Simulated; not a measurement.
# Bands of Bi₂Te₂Se along high-symmetry lines

Bi₂Te₂Se in the trigonal space group R3̄m, a = 4.325 Å and c = 31.761 Å. These bands were taken from an r²SCAN calculation by the program (a plane-wave cutoff of 500 eV and 6 × 6 × 6 k-points). Dots are the computed points. Zero is the top of the valence band.

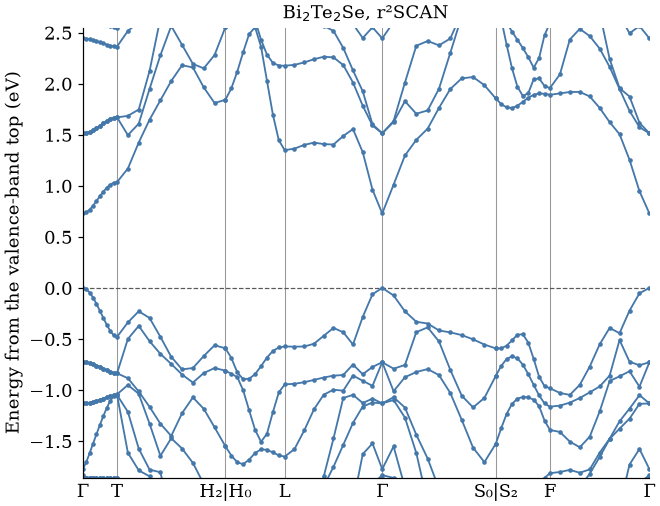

**Where on the path is the highest filled state?** At Γ.

**Where does the lowest empty state lie?** At Γ.

**Is the gap on this path direct, and how large is it?** Direct, 0.73 eV.

Spin–orbit coupling is left out; with Bi and Te in the crystal it would split and shift some of these bands, gaps included.

Cost of the run (SCF and bands, r2SCAN, Bi2Te2Se, 5 atoms, k-mesh 6×6×6, cutoff 500 eV): 14 s of wall time on 1 × NVIDIA H100 80GB HBM3 (shared by up to 6 runs) with 3 threads of AMD EPYC 7R13 (Zen 3), shared host.
